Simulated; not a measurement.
What is the Fermi surface of LaAu (space group Cmcm, No. 63)?

Input

```yaml
crystal:
  lattice:
    - [1.99633262, -5.78031047, 0.0]
    - [1.99633262, 5.78031047, 0.0]
    - [0.0, 0.0, 4.79286377]
  atoms:
    - { symbol: La, position: [0.86498265, 0.13501735, 0.75] }
    - { symbol: La, position: [0.13501735, 0.86498265, 0.25] }
    - { symbol: Au, position: [0.58699904, 0.41300096, 0.75] }
    - { symbol: Au, position: [0.41300096, 0.58699904, 0.25] }
basis:
  ecutwfc: 420
kpoints:
  mp_grid: { grid: [10, 10, 8] }
hamiltonian:
  xc: pbe
scf:
  occupations: { method: gaussian, width: 0.05 }
output:
  forces: true
  eigenvalues: true
  eigenstates:
    nscf_kmesh: { grid: [20, 20, 16] }
    top_band: c6
    de_dk: true
    localisation: true
  stress: true
checkpoint:
  write: ck
  compress: false
  write_wavefunctions: false
  write_every: 100000
```

Run with:

```sh
dft run input.yaml --threads 1 --pin off --max-ram 3072MiB --backend cpu --events-out ev --progress --plain --runs-dir out
```

These are results of DFT PBE, scalar-relativistic, plane waves, PAW; levels and slopes on a dense k mesh at the converged density, not measurements. No spin polarisation. k mesh for the levels: 20×20×16. Cell and positions as given, without relaxation. The cell comes from a database of computed structures, not from a measurement.

Four bands cross the Fermi level; this is a three-dimensional metal. The density of states at the Fermi level is 2.8 states/eV per primitive cell. The intraband plasma frequencies along the cartesian axes x, y and z of the cell as given are 3.7, 3.6 and 3.6 eV.

Band 29: one hole pocket centred at Γ (2.1 % of the zone); mean Fermi speed 4.8 × 10⁵ m/s; weight La (57 %) and Au (43 %).
Band 30: two hole pockets centred at R, no more than about three mesh steps wide (each 0.07 % of the zone), only 10 meV deep and one open hole tube parallel to Γ–Y; weight La (56 %) and Au (44 %).
Band 31: one open electron tube parallel to Γ–Y; mean Fermi speed 4.8 × 10⁵ m/s.
Band 32: two electron pockets centred at S (each 1.2 % of the zone) and specks under 0.04 % of the zone, which the mesh doesn't resolve and which may come from the interpolation; mean Fermi speed 5.7 × 10⁵ m/s.
A pocket cut by a face of the zone is counted once with the part on the opposite face.
Weights are shares of the states' density in the atoms' Voronoi cells.
The shape of the surface of band 30 and band 32 changes its kind within 0.03 eV of this level, so small parts may appear, vanish, join or separate.

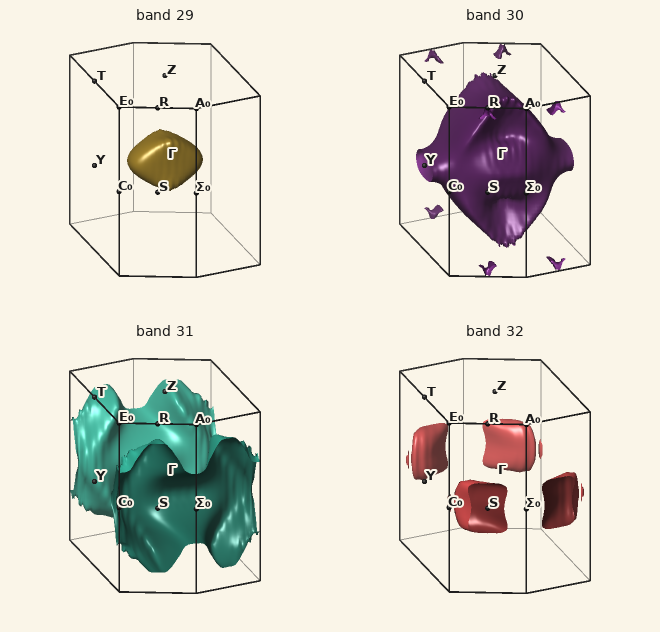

Each panel holds one band. The brighter face of a sheet looks towards empty states.

Spin-orbit coupling is left out; with La and Au it can split, shift or remove sheets. Necks and pockets thinner than about two mesh steps aren't resolved, so separate pockets may in truth be joined.

Cost: the run behind this (4 atoms in its input) needed 3.6 min (wall time) on one thread of Arm Neoverse V2, with a peak memory of 1.8 GiB. The host was shared, so the time is rough. The program was a development build.
